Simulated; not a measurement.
**Geometry relaxation, with input and output: Ti₉FeS₁₈ (part 1 of 4)**

- system: Ti₉FeS₁₈ (defect cell, 28 atoms in the cell)
- method: DFT PBE+D3(BJ), scalar-relativistic, plane waves, PAW, spin-polarised

The structure derives from an entry of the Crystallography Open Database.

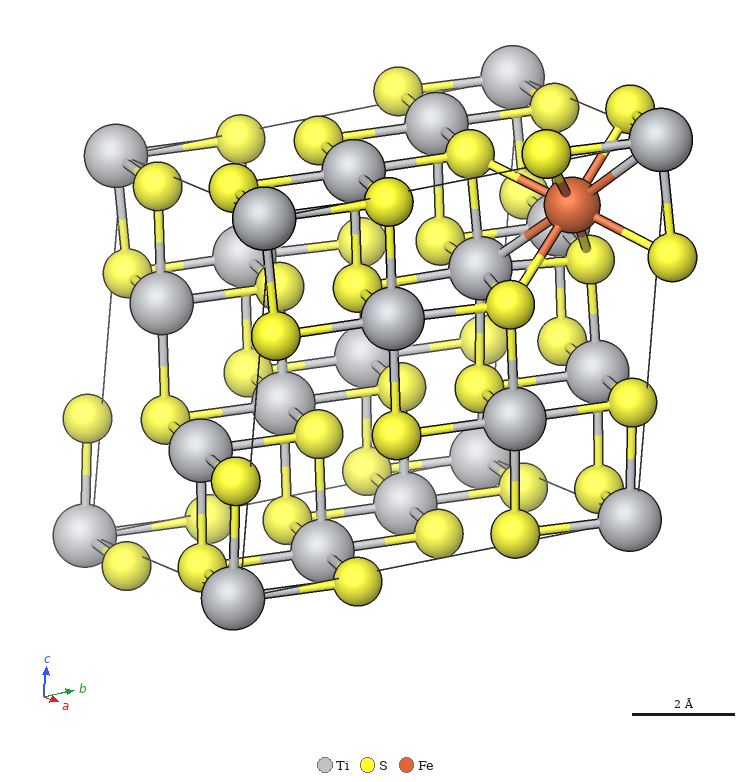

The structure as given in the input (ball-and-stick view of the cell of the calculation, seen slightly off an axis). Near neighbours in the crystal (not all of them lie inside the picture): Ti has 6 S at 2.33 to 2.50 Å; Ti has 1 Fe at 2.64 to 2.65 Å and 6 S at 2.24 to 2.53 Å; S has 3 Ti at 2.41 to 2.53 Å; S has 1 Fe at 2.30 to 2.46 Å and 3 Ti at 2.24 to 2.51 Å; Fe has 6 S at 2.30 to 2.46 Å and 2 Ti at 2.64 to 2.65 Å.

The input:
```yaml
crystal:
  lattice:
    - [-5.0408195025, 2.9103184967, -5.5201198318]
    - [5.0408195025, 2.9103184967, -5.5201198318]
    - [0.0, -5.8206369934, -5.5201198318]
  atoms:
    - { symbol: Ti, position: [0.0, 0.3333333333, 0.6666666667] }
    - { symbol: Ti, position: [0.3333333333, 0.3333333333, 0.3333333333] }
    - { symbol: Ti, position: [0.6698208159, 0.6774081042, 0.6738332893] }
    - { symbol: Ti, position: [0.3333333333, 0.0, 0.6666666667] }
    - { symbol: Ti, position: [0.0, 0.6666666667, 0.3333333333] }
    - { symbol: Ti, position: [0.6666666667, 0.3333333333, 1.0] }
    - { symbol: Ti, position: [0.3333333333, 0.6666666667, 0.0] }
    - { symbol: Ti, position: [0.6666666667, 0.0, 0.3333333333] }
    - { symbol: Ti, position: [-0.0066929519, -0.0143763026, 0.0011359285] }
    - { symbol: S, position: [0.3582210713, 0.0248877379, 0.3582210713] }
    - { symbol: S, position: [0.6921865233, 0.0190700082, 0.0250890527] }
    - { symbol: S, position: [0.0248877379, 0.3582210713, 0.3582210713] }
    - { symbol: S, position: [0.6915544046, 0.6915544046, 0.3582210713] }
    - { symbol: S, position: [0.3582210713, 0.3582210713, 0.0248877379] }
    - { symbol: S, position: [0.025522134, 0.0274413375, 0.688448759] }
    - { symbol: S, position: [0.6915544046, 0.3582210713, 0.6915544046] }
    - { symbol: S, position: [0.0135441778, 0.6874769295, 0.029012709] }
    - { symbol: S, position: [0.3582210713, 0.6915544046, 0.6915544046] }
    - { symbol: S, position: [0.9751122621, 0.9751122621, 0.3084455954] }
    - { symbol: S, position: [0.3084455954, 0.9751122621, 0.9751122621] }
    - { symbol: S, position: [0.6417789287, 0.3084455954, 0.3084455954] }
    - { symbol: S, position: [0.3084455954, 0.6417789287, 0.3084455954] }
    - { symbol: S, position: [0.9751122621, 0.3084455954, 0.9751122621] }
    - { symbol: S, position: [0.6445708462, 0.9662319227, 0.6321885761] }
    - { symbol: S, position: [0.3084455954, 0.3084455954, 0.6417789287] }
    - { symbol: S, position: [0.644667143, 0.6362726723, 0.978922619] }
    - { symbol: S, position: [0.9932218816, 0.6341248834, 0.6399226964] }
    - { symbol: Fe, position: [0.8321525731, 0.8354923415, 0.8339344193], spin: 4.0 }
basis:
  ecutwfc: 420
  xc_grid: 2
kpoints:
  mp_grid: { grid: [4, 4, 4], shift: [0.0, 0.0, 0.0] }
hamiltonian:
  xc: pbe
  dispersion: d3bj
scf:
  occupations: { method: gaussian, width: 0.1 }
output:
  forces: true
  stress: false
  eigenvalues: true
  populations: true
  write_density: true
  write_potential: true
  elf: true
  volumetric_format: npy
magnetization:
  spin_polarized: true
relax:
  adjacent_minimum: "off"
  f_tol: 0.025
  max_steps: 60
```

Run as:
```bash
dft run input.yaml --threads 4 --pin off --max-ram 10240MiB --backend cpu --events-out ev --progress --plain --runs-dir out
```

What the program printed:
```
Engine: dft, x86_64-unknown-linux-gnu
Pseudopotentials: kind: paw
Pseudopotential: Ti, paw, valence charge 12, recommended cutoff 420 eV (normal), Ti.paw
Pseudopotential: S, paw, valence charge 6, recommended cutoff 420 eV (normal), S.paw
Pseudopotential: Fe, paw, valence charge 16, recommended cutoff 420 eV (normal), Fe.paw
Functional definition: PBE
  parameter kappa = 0.804
  parameter beta = 0.06672455060314922
  exchange = pbe_x(kappa = kappa, mu = beta*pi^2/3)
  correlation = pbe_c(beta = beta)
Crystal: 28 atoms, lattice volume = 485.894 Å³
Basis set: ecut = 420 eV, 9535 PW (Γ), exchange–correlation on 108×108×108 points (8 copies of the dense FFT grid, shifted against one another)
Bands: 146, of which v1, the nominal top of the filled ones, is band 116 counted from 1 (115 counted from 0)
Symmetry: 1 space group operations
Space group: P1 (ITA 1), of the structure as read, at distance tolerance 7.9e-5 Å
Magnetic group: BNS 1.1 (UNI 1), of the structure as read, at distance tolerance 7.9e-5 Å
k-points: 36 of 64 (time reversal used)
Non-local potential: Ti, projectors of the file, l = 0: 3, l = 1: 2, l = 2: 3, l = 3: 1
Non-local potential: S, projectors of the file, l = 0: 2, l = 1: 2, l = 2: 2
Non-local potential: Fe, projectors of the file, l = 0: 3, l = 1: 2, l = 2: 3, l = 3: 1
PAW form: soft (Blöchl's): semilocal exchange-correlation on the pseudo side does not see the compensation charge
PAW one-centre angular grid: Ti, 590 points (default); XC on 64 Gauss nodes
PAW one-centre angular grid: S, 110 points (default); XC on 64 Gauss nodes
PAW one-centre angular grid: Fe, 590 points (default); XC on 64 Gauss nodes
Initial density: superposition of atomic densities (chi_scale 0.1, normalization cell, long waves kept (reshape's long-wave potential 0.03 eV rms))
Starting moments: Σ|m| = 4 μB on 1 of 28 sites
Initial wavefunctions: pseudopotential atomic-orbital guess
Functional: x = pbe(κ = 0.804, μ = 0.2195149727645171), c = pbe(β = 0.06672455060314922)
SCF iter   1: F=—  HF=-43267.002094 eV  |F-HF|=—  |Δ(HF+E_count)|=         —  Δρ=3.10e-2 (↑3.10e-2 ↓2.67e-2)  dr2=2.98e1  dr2_m=1.60e-1  M=3.330 μB ∫|m|=4.341 μB  β_m=0.30  ethr=3.10e-3  ⟨swp⟩=5.9  Hψ=37633  notcnv=0
Mixer restart at iter 1: flushing history
preconditioner: auto → Kerker (q_TF=auto, 2.412 Å⁻¹)  [metal: Δε(μ)=0.002 eV  Ē_g=6.993 eV  σ=0.100 eV  W_gap=0.01  n_scr=100 (ndim 8)  ℏωp=20.8 eV  f_vac=0.000  D(μ)=12.41/eV (n_scr^D=86)]
spin=Collinear: Kerker preconditioning applied to the charge; magnetization (m = ρ↑ − ρ↓) channel mixes plain (no charge-response kernel on spin).
SCF iter   2: F=—  HF=-43263.346630 eV  |F-HF|=—  |Δ(HF+E_count)|=    3.66e0  Δρ=1.80e-2 (↑1.80e-2 ↓1.72e-2)  dr2=1.45e1  dr2_m=7.72e-2  M=3.173 μB ∫|m|=4.326 μB  β_m=0.47  ethr=3.10e-3  ⟨swp⟩=2.5  Hψ=20632  notcnv=0  defer=1390
SCF iter   3: F=—  HF=-43261.123962 eV  |F-HF|=—  |Δ(HF+E_count)|=    2.22e0  Δρ=1.19e-2 (↑1.19e-2 ↓9.11e-3)  dr2=4.14e0  dr2_m=1.55e-1  M=2.844 μB ∫|m|=4.295 μB  β_m=0.51  ethr=3.10e-3  ⟨swp⟩=2.0  Hψ=18367  notcnv=0  defer=1400
SCF iter   4: F=—  HF=-43260.573856 eV  |F-HF|=—  |Δ(HF+E_count)|=   5.50e-1  Δρ=1.12e-2 (↑4.98e-3 ↓1.12e-2)  dr2=1.08e0  dr2_m=2.00e-1  M=2.618 μB ∫|m|=4.065 μB  β_m=0.76  ethr=1.78e-3  ⟨swp⟩=2.0  Hψ=15901  notcnv=0  defer=1396
SCF iter   5: F=—  HF=-43260.778169 eV  |F-HF|=—  |Δ(HF+E_count)|=   2.04e-1  Δρ=8.51e-3 (↑4.85e-3 ↓8.51e-3)  dr2=1.49e0  dr2_m=5.86e-2  M=2.428 μB ∫|m|=3.831 μB  β_m=0.67  ethr=4.67e-4  ⟨swp⟩=2.4  Hψ=20724  notcnv=0  defer=1408
SCF iter   6: F=—  HF=-43260.581785 eV  |F-HF|=—  |Δ(HF+E_count)|=   1.96e-1  Δρ=7.95e-3 (↑7.95e-3 ↓5.29e-3)  dr2=6.44e-1  dr2_m=1.21e-2  M=2.353 μB ∫|m|=3.372 μB  β_m=0.85  ethr=4.67e-4  ⟨swp⟩=2.9  Hψ=20513  notcnv=0  defer=1455
SCF iter   7: F=—  HF=-43260.722077 eV  |F-HF|=—  |Δ(HF+E_count)|=         —  Δρ=2.78e-3 (↑2.51e-3 ↓2.78e-3)  dr2=1.53e-1  dr2_m=8.21e-3  M=2.380 μB ∫|m|=3.367 μB  β_m=0.85  ethr=2.78e-4  ⟨swp⟩=2.2  Hψ=20952  notcnv=0  defer=1450
Mixer restart at iter 7: flushing history
SCF iter   8: F=—  HF=-43260.759863 eV  |F-HF|=—  |Δ(HF+E_count)|=   3.78e-2  Δρ=4.05e-3 (↑4.05e-3 ↓3.88e-3)  dr2=4.77e-1  dr2_m=7.08e-3  M=2.336 μB ∫|m|=3.268 μB  β_m=0.50  ethr=6.60e-5  ⟨swp⟩=2.1  Hψ=19749  notcnv=0  defer=1450  recentre
SCF iter   9: F=—  HF=-43260.709743 eV  |F-HF|=—  |Δ(HF+E_count)|=   5.01e-2  Δρ=1.66e-3 (↑1.27e-3 ↓1.66e-3)  dr2=4.54e-2  dr2_m=3.40e-3  M=2.380 μB ∫|m|=3.316 μB  β_m=0.75  ethr=6.60e-5  ⟨swp⟩=2.0  Hψ=19358  notcnv=0  defer=1440
SCF iter  10: F=—  HF=-43260.707500 eV  |F-HF|=—  |Δ(HF+E_count)|=   2.24e-3  Δρ=1.17e-3 (↑1.17e-3 ↓7.47e-4)  dr2=1.76e-2  dr2_m=6.23e-4  M=2.381 μB ∫|m|=3.248 μB  β_m=0.55  ethr=1.96e-5  ⟨swp⟩=2.0  Hψ=18617  notcnv=0  defer=1449
SCF iter  11: F=—  HF=-43260.706023 eV  |F-HF|=—  |Δ(HF+E_count)|=   1.48e-3  Δρ=1.29e-4 (↑1.15e-4 ↓1.29e-4)  dr2=3.77e-4  dr2_m=2.15e-5  M=2.381 μB ∫|m|=3.228 μB  β_m=0.75  ethr=7.60e-6  ⟨swp⟩=2.0  Hψ=18825  notcnv=0  defer=1449
SCF iter  12: F=—  HF=-43260.705597 eV  |F-HF|=—  |Δ(HF+E_count)|=   4.25e-4  Δρ=1.04e-4 (↑7.76e-5 ↓1.04e-4)  dr2=2.32e-4  dr2_m=1.21e-5  M=2.384 μB ∫|m|=3.224 μB  β_m=0.79  ethr=1.63e-7  ⟨swp⟩=2.3  Hψ=18870  notcnv=0  defer=1447
SCF iter  13: F=—  HF=-43260.705611 eV  |F-HF|=—  |Δ(HF+E_count)|=   1.39e-5  Δρ=9.04e-5 (↑6.68e-5 ↓9.04e-5)  dr2=1.40e-4  dr2_m=8.45e-6  M=2.388 μB ∫|m|=3.225 μB  β_m=0.72  ethr=1.00e-7  ⟨swp⟩=2.0  Hψ=17033  notcnv=0  defer=1447
SCF iter  14: F=—  HF=-43260.705602 eV  |F-HF|=—  |Δ(HF+E_count)|=   9.25e-6  Δρ=3.10e-5 (↑2.51e-5 ↓3.10e-5)  dr2=1.87e-5  dr2_m=9.04e-7  M=2.388 μB ∫|m|=3.226 μB  β_m=0.81  ethr=6.05e-8  ⟨swp⟩=2.0  Hψ=12511  notcnv=0  defer=1447
SCF iter  15: F=—  HF=-43260.705605 eV  |F-HF|=—  |Δ(HF+E_count)|=   3.38e-6  Δρ=2.49e-5 (↑1.93e-5 ↓2.49e-5)  dr2=1.67e-5  dr2_m=2.45e-7  M=2.388 μB ∫|m|=3.226 μB  β_m=0.64  ethr=8.04e-9  ⟨swp⟩=2.0  Hψ=15770  notcnv=0  defer=1447
SCF iter  16: F=—  HF=-43260.705605 eV  |F-HF|=—  |Δ(HF+E_count)|=   9.24e-7  Δρ=1.34e-5 (↑4.22e-6 ↓1.34e-5)  dr2=1.29e-6  dr2_m=1.74e-7  M=2.389 μB ∫|m|=3.226 μB  β_m=0.82  ethr=7.22e-9  ⟨swp⟩=2.0  Hψ=12666  notcnv=0  defer=1447
SCF iter  17: F=-43260.705605 eV  HF=-43260.705605 eV  |F-HF|=3.08e-7  |Δ(HF+E_count)|=   4.65e-7  Δρ=8.47e-6 (↑3.22e-6 ↓8.47e-6)  dr2=4.20e-7  dr2_m=7.05e-8  M=2.389 μB ∫|m|=3.226 μB  ethr=5.55e-10  ⟨swp⟩=12.8  Hψ=85289  notcnv=0
SCF 1 converged in 17 iterations: F = -43260.705605 eV  dr2 = 4.20e-7
  greatest PAW one-centre occupation: 1.003 electrons in one spin orbital (limit 2), on the Fe atom at site 27 (counted from 0), in its partial waves of l = 1
relax step   1: F+E_penalty+E_count = -43260.70560470 eV  Δ(F+E_penalty+E_count) = +0.000e0 eV  max|allowed force component| = 2.131e0 eV/Å  Δτ_max = 0.0000 Å  (17 SCF iters, dr2 threshold 1.56e-5 eV, accepted)
Initial density: handed on by an earlier stage of this run
Starting moments: Σ|m| = 4 μB on 1 of 28 sites; this step starts from the density that it was given
Initial wavefunctions: those handed on with the density
iter 1 solved again at ethr=1.27e-4 eV; its pass at ethr=3.10e-3 eV (dr2=2.94e-1 eV) is discarded
SCF iter   1: F=—  HF=-43261.199482 eV  |F-HF|=—  |Δ(HF+E_count)|=         —  Δρ=5.58e-3 (↑5.58e-3 ↓4.28e-3)  dr2=2.99e-1  dr2_m=4.31e-2  M=2.294 μB ∫|m|=3.074 μB  β_m=0.30  ethr=1.27e-4  ⟨swp⟩=1.0  Hψ=32063  notcnv=0  defer=1438
preconditioner: auto → Kerker (q_TF=auto, 2.412 Å⁻¹)  [metal: Δε(μ)=0.006 eV  Ē_g=6.844 eV  σ=0.100 eV  W_gap=0.03  n_scr=100 (ndim 8)  ℏωp=20.8 eV  f_vac=0.003  D(μ)=9.91/eV (n_scr^D=50)]
spin=Collinear: Kerker preconditioning applied to the charge; magnetization (m = ρ↑ − ρ↓) channel mixes plain (no charge-response kernel on spin).
SCF iter   2: F=—  HF=-43261.177623 eV  |F-HF|=—  |Δ(HF+E_count)|=   2.19e-2  Δρ=3.52e-3 (↑3.52e-3 ↓3.22e-3)  dr2=9.75e-2  dr2_m=2.15e-2  M=2.300 μB ∫|m|=3.066 μB  β_m=0.50  ethr=1.27e-4  ⟨swp⟩=1.7  Hψ=11113  notcnv=0  defer=1441
SCF iter   3: F=—  HF=-43261.171215 eV  |F-HF|=—  |Δ(HF+E_count)|=   6.41e-3  Δρ=2.39e-3 (↑2.39e-3 ↓1.55e-3)  dr2=5.64e-2  dr2_m=9.51e-3  M=2.280 μB ∫|m|=3.017 μB  β_m=0.51  ethr=4.20e-5  ⟨swp⟩=2.7  Hψ=17633  notcnv=0  defer=1438
SCF iter   4: F=—  HF=-43261.165901 eV  |F-HF|=—  |Δ(HF+E_count)|=   5.31e-3  Δρ=1.10e-3 (↑6.52e-4 ↓1.10e-3)  dr2=4.54e-3  dr2_m=2.83e-3  M=2.269 μB ∫|m|=2.977 μB  β_m=0.75  ethr=2.43e-5  ⟨swp⟩=2.0  Hψ=13050  notcnv=0  defer=1440
SCF iter   5: F=—  HF=-43261.166894 eV  |F-HF|=—  |Δ(HF+E_count)|=   9.92e-4  Δρ=9.44e-4 (↑9.44e-4 ↓8.66e-4)  dr2=1.93e-3  dr2_m=3.27e-3  M=2.245 μB ∫|m|=2.937 μB  β_m=0.88  ethr=1.96e-6  ⟨swp⟩=2.0  Hψ=16459  notcnv=0  defer=1443
SCF iter   6: F=—  HF=-43261.166920 eV  |F-HF|=—  |Δ(HF+E_count)|=   2.64e-5  Δρ=7.77e-4 (↑4.95e-4 ↓7.77e-4)  dr2=1.93e-3  dr2_m=1.66e-3  M=2.225 μB ∫|m|=2.895 μB  β_m=0.41  ethr=8.33e-7  ⟨swp⟩=2.0  Hψ=19015  notcnv=0  defer=1439
SCF iter   7: F=—  HF=-43261.167100 eV  |F-HF|=—  |Δ(HF+E_count)|=   1.80e-4  Δρ=7.33e-4 (↑7.33e-4 ↓2.16e-4)  dr2=2.11e-3  dr2_m=7.26e-4  M=2.205 μB ∫|m|=2.862 μB  β_m=0.61  ethr=8.33e-7  ⟨swp⟩=2.0  Hψ=18973  notcnv=0  defer=1442
SCF iter   8: F=—  HF=-43261.166902 eV  |F-HF|=—  |Δ(HF+E_count)|=   1.97e-4  Δρ=2.69e-4 (↑2.69e-4 ↓8.59e-5)  dr2=5.48e-4  dr2_m=5.63e-5  M=2.174 μB ∫|m|=2.806 μB  β_m=0.81  ethr=8.33e-7  ⟨swp⟩=2.0  Hψ=19330  notcnv=0  defer=1439
SCF iter   9: F=—  HF=-43261.166987 eV  |F-HF|=—  |Δ(HF+E_count)|=   8.47e-5  Δρ=6.70e-5 (↑6.70e-5 ↓5.49e-5)  dr2=1.20e-4  dr2_m=9.76e-7  M=2.175 μB ∫|m|=2.805 μB  β_m=0.77  ethr=2.36e-7  ⟨swp⟩=2.0  Hψ=16532  notcnv=0  defer=1438
SCF iter  10: F=—  HF=-43261.166983 eV  |F-HF|=—  |Δ(HF+E_count)|=   4.25e-6  Δρ=3.74e-5 (↑2.73e-5 ↓3.74e-5)  dr2=3.30e-5  dr2_m=3.44e-7  M=2.178 μB ∫|m|=2.808 μB  β_m=0.65  ethr=5.17e-8  ⟨swp⟩=2.0  Hψ=14092  notcnv=0  defer=1437
SCF iter  11: F=—  HF=-43261.166978 eV  |F-HF|=—  |Δ(HF+E_count)|=   4.94e-6  Δρ=2.73e-5 (↑1.82e-5 ↓2.73e-5)  dr2=1.08e-5  dr2_m=2.12e-7  M=2.178 μB ∫|m|=2.808 μB  β_m=0.82  ethr=1.42e-8  ⟨swp⟩=2.0  Hψ=14276  notcnv=0  defer=1437
SCF iter  12: F=-43261.166969 eV  HF=-43261.166981 eV  |F-HF|=1.23e-5  |Δ(HF+E_count)|=   3.15e-6  Δρ=3.46e-5 (↑1.27e-5 ↓3.46e-5)  dr2=1.35e-5  dr2_m=1.23e-6  M=2.176 μB ∫|m|=2.806 μB  ethr=4.66e-9  ⟨swp⟩=13.9  Hψ=81725  notcnv=0
SCF 2 converged in 12 iterations: F = -43261.166969 eV  dr2 = 1.35e-5
  greatest PAW one-centre occupation: 1.002 electrons in one spin orbital (limit 2), on the Fe atom at site 27 (counted from 0), in its partial waves of l = 1
relax step   2: F+E_penalty+E_count = -43261.16696873 eV  Δ(F+E_penalty+E_count) = -4.614e-1 eV  max|allowed force component| = 8.327e-1 eV/Å  Δτ_max = 0.1148 Å  (12 SCF iters, dr2 threshold 1.00e-4 eV, accepted)
[... from here on the SCF iterations and repeated set-up lines of each step are left out, up to the last step ...]
SCF 3 converged in 18 iterations: F = -43261.419755 eV  dr2 = 8.26e-7
relax step   3: F+E_penalty+E_count = -43261.41975497 eV  Δ(F+E_penalty+E_count) = -2.528e-1 eV  max|allowed force component| = 1.550e-1 eV/Å  Δτ_max = 0.0904 Å  (18 SCF iters, dr2 threshold 4.33e-5 eV, accepted)
SCF 4 converged in 13 iterations: F = -43261.413842 eV  dr2 = 1.50e-7
relax step   4: F+E_penalty+E_count = -43261.41384233 eV  Δ(F+E_penalty+E_count) = +5.913e-3 eV  max|allowed force component| = 3.303e-1 eV/Å  Δτ_max = 0.0530 Å  (13 SCF iters, dr2 threshold 1.50e-6 eV, rejected (line search))
SCF 5 converged in 17 iterations: F = -43261.440132 eV  dr2 = 1.05e-8
relax step   5: F+E_penalty+E_count = -43261.44013185 eV  Δ(F+E_penalty+E_count) = -2.038e-2 eV  max|allowed force component| = 3.990e-2 eV/Å  Δτ_max = 0.0257 Å  (17 SCF iters, accepted)
SCF 6 converged in 13 iterations: F = -43261.442539 eV  dr2 = 6.41e-8
relax step   6: F+E_penalty+E_count = -43261.44253950 eV  Δ(F+E_penalty+E_count) = -2.408e-3 eV  max|allowed force component| = 4.268e-2 eV/Å  Δτ_max = 0.0246 Å  (13 SCF iters, accepted)
SCF iter   1: F=—  HF=-43261.442723 eV  |F-HF|=—  |Δ(HF+E_count)|=         —  Δρ=1.95e-4 (↑1.95e-4 ↓1.83e-4)  dr2=4.36e-4  dr2_m=4.33e-5  M=-0.000 μB ∫|m|=0.000 μB  β_m=0.65  ethr=1.76e-6  ⟨swp⟩=2.0  Hψ=18254  notcnv=0
preconditioner: auto → Kerker (q_TF=auto, 2.231 Å⁻¹)  [metal: Δε(μ)=0.004 eV  Ē_g=6.800 eV  σ=0.100 eV  W_gap=0.02  n_scr=92 (ndim 8)  ℏωp=20.8 eV  f_vac=0.003  D(μ)=12.65/eV (n_scr^D=92)]
spin=Collinear: Kerker preconditioning applied to the charge; magnetization (m = ρ↑ − ρ↓) channel mixes plain (no charge-response kernel on spin).
SCF iter   2: F=—  HF=-43261.443164 eV  |F-HF|=—  |Δ(HF+E_count)|=   4.42e-4  Δρ=9.67e-5 (↑9.67e-5 ↓9.51e-5)  dr2=1.72e-4  dr2_m=5.53e-6  M=-0.000 μB ∫|m|=0.000 μB  β_m=0.52  ethr=1.88e-7  ⟨swp⟩=2.8  Hψ=19038  notcnv=0
SCF iter   3: F=—  HF=-43261.443165 eV  |F-HF|=—  |Δ(HF+E_count)|=   1.09e-6  Δρ=6.26e-5 (↑6.26e-5 ↓6.20e-5)  dr2=1.11e-4  dr2_m=1.66e-6  M=-0.000 μB ∫|m|=0.000 μB  β_m=0.48  ethr=7.43e-8  ⟨swp⟩=2.0  Hψ=17752  notcnv=0
SCF iter   4: F=—  HF=-43261.443157 eV  |F-HF|=—  |Δ(HF+E_count)|=   8.79e-6  Δρ=1.42e-5 (↑1.42e-5 ↓1.39e-5)  dr2=5.67e-6  dr2_m=1.32e-8  M=-0.000 μB ∫|m|=0.000 μB  β_m=0.57  ethr=4.80e-8  ⟨swp⟩=2.0  Hψ=12854  notcnv=0
SCF iter   5: F=—  HF=-43261.443157 eV  |F-HF|=—  |Δ(HF+E_count)|=   2.91e-8  Δρ=1.00e-5 (↑1.00e-5 ↓9.88e-6)  dr2=3.99e-6  dr2_m=1.49e-8  M=-0.000 μB ∫|m|=0.000 μB  β_m=0.56  ethr=2.45e-9  ⟨swp⟩=2.0  Hψ=14712  notcnv=0
SCF iter   6: F=—  HF=-43261.443156 eV  |F-HF|=—  |Δ(HF+E_count)|=   3.10e-7  Δρ=4.07e-6 (↑4.06e-6 ↓4.07e-6)  dr2=8.41e-7  dr2_m=5.71e-9  M=-0.000 μB ∫|m|=0.000 μB  β_m=0.63  ethr=1.72e-9  ⟨swp⟩=2.0  Hψ=14720  notcnv=0
SCF iter   7: F=—  HF=-43261.443156 eV  |F-HF|=—  |Δ(HF+E_count)|=   2.42e-7  Δρ=4.48e-6 (↑4.47e-6 ↓4.48e-6)  dr2=4.44e-7  dr2_m=2.66e-10  M=-0.000 μB ∫|m|=0.000 μB  β_m=0.54  ethr=3.62e-10  ⟨swp⟩=2.0  Hψ=15068  notcnv=0
SCF iter   8: F=—  HF=-43261.443156 eV  |F-HF|=—  |Δ(HF+E_count)|=   4.02e-8  Δρ=1.81e-6 (↑1.81e-6 ↓1.81e-6)  dr2=7.02e-8  dr2_m=1.93e-10  M=-0.000 μB ∫|m|=0.000 μB  β_m=0.74  ethr=1.91e-10  ⟨swp⟩=2.0  Hψ=18164  notcnv=0
SCF iter   9: F=—  HF=-43261.443156 eV  |F-HF|=—  |Δ(HF+E_count)|=   1.13e-7  Δρ=1.30e-6 (↑1.30e-6 ↓1.30e-6)  dr2=5.39e-8  dr2_m=1.21e-11  M=-0.000 μB ∫|m|=0.000 μB  β_m=0.70  ethr=3.03e-11  ⟨swp⟩=2.0  Hψ=18972  notcnv=0
SCF iter  10: F=—  HF=-43261.443156 eV  |F-HF|=—  |Δ(HF+E_count)|=   1.34e-8  Δρ=9.49e-7 (↑9.45e-7 ↓9.49e-7)  dr2=2.55e-8  dr2_m=1.81e-12  M=-0.000 μB ∫|m|=0.000 μB  β_m=0.69  ethr=2.32e-11  ⟨swp⟩=2.0  Hψ=14108  notcnv=0
SCF iter  11: F=—  HF=-43261.443156 eV  |F-HF|=—  |Δ(HF+E_count)|=   2.73e-8  Δρ=3.08e-7 (↑3.08e-7 ↓3.08e-7)  dr2=4.05e-9  dr2_m=1.94e-11  M=-0.000 μB ∫|m|=0.000 μB  β_m=0.85  ethr=1.10e-11  ⟨swp⟩=2.0  Hψ=18978  notcnv=0
SCF iter  12: F=-43261.443156 eV  HF=-43261.443156 eV  |F-HF|=1.52e-8  |Δ(HF+E_count)|=   3.73e-9  Δρ=7.80e-7 (↑7.80e-7 ↓7.79e-7)  dr2=1.57e-8  dr2_m=1.83e-12  M=-0.000 μB ∫|m|=0.000 μB  ethr=1.75e-12  ⟨swp⟩=9.1  Hψ=63059  notcnv=0
the starting moments were not kept: the SCF closed with an absolute magnetisation of 6.1e-7 μB, where they sum to 4 μB in size (1 site). That is at most 0.1 of that sum. Measured as dr2_m measures the in/out step, that magnetisation stands 5.9e-14 eV from none, at or under the dr2_threshold of 1.0e-7 eV: it is no larger than a step whose dr2_m would equal this threshold.
SCF 7 converged in 12 iterations: F = -43261.443156 eV  dr2 = 1.57e-8
relax step   7: F+E_penalty+E_count = -43261.44315622 eV  Δ(F+E_penalty+E_count) = -6.167e-4 eV  max|allowed force component| = 5.259e-3 eV/Å  Δτ_max = 0.0057 Å  (12 SCF iters, accepted)
```

The PBE+D3(BJ) relaxation behind this (28 atoms in its input) needed 34 min of wall time on 4 threads of Intel Xeon at 2.7 GHz, with a peak memory of 4.4 GiB. The host was shared, and the program was a development build.
